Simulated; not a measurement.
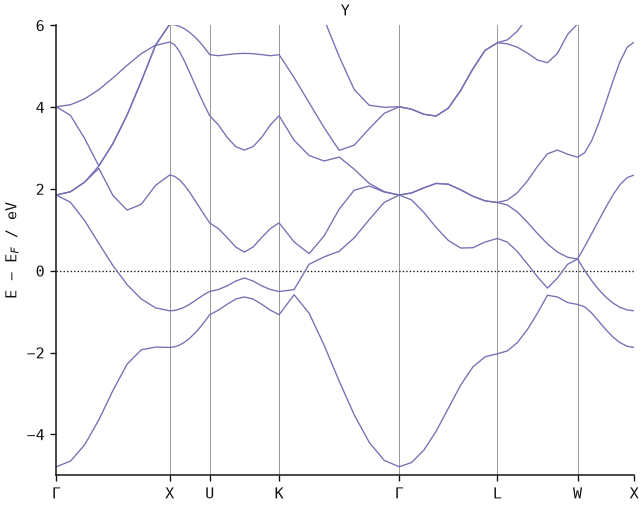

Band structure. Energies are counted from the Fermi level. The path runs straight from each named point to the next.

Which Bravais lattice do the labels of the path belong to?

Answer. A face-centred cubic lattice: the path Γ–X–U–K–Γ–L–W–X runs through the special points of its Brillouin zone.

System: Y, space group Fm-3m, 1 atom in the cell.

DFT, PBE, all-electron PAW with datasets made for the crystal, scalar-relativistic, no spin polarisation, 13×13×13 k mesh, 220 eV cutoff, Fermi-Dirac smearing of 0.05 eV.

Does this material conduct, going by its bands?

Answer. A metal: 1 band crosses the Fermi level along this path.

Which levels at X lie nearest to the Fermi level?

Answer. At X the nearest levels lie 0.98 eV below and 2.34 eV above the Fermi level.

Run time: the run behind this took 5.2 s (wall time) on one thread (processor not recorded). The program was a development build.
